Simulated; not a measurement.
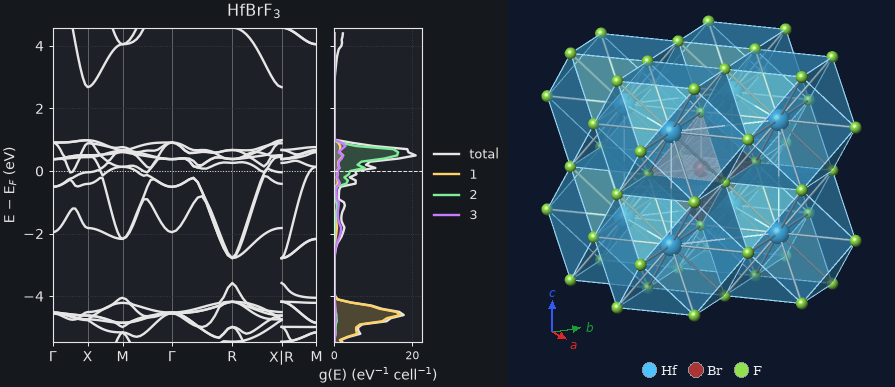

Band structure and density of states, beside the structure. Energies are counted from the Fermi level. The partial curves are projected on Löwdin-orthogonalised atomic shells.

The material is HfBrF$_{3}$, space group Pm-3m (No. 221), 5 atoms in the cell.

DFT PBE, scalar-relativistic, plane waves, PAW, no spin polarisation, 8×8×8 k mesh, 420 eV cutoff.

**Assign each number in the legend. The candidates: Br, F, Hf.**

1 is F; 2 is Hf; 3 is Br.

**Metal, semiconductor or insulator?**

A metal: bands cross the Fermi level along this path.

The structure is an invented one, so it need not be a known or stable phase. Spin-orbit coupling is left out, which matters for Hf. The run has no spin polarisation, and a density of states this high at the Fermi level may favour a magnetic state.

Cost: the PBE single point behind this (5 atoms in its input) needed 30 s on one thread of Intel Xeon Platinum 8488C (Sapphire Rapids), with a peak memory of 0.52 GiB. The host was shared with other jobs. The program was a development build.
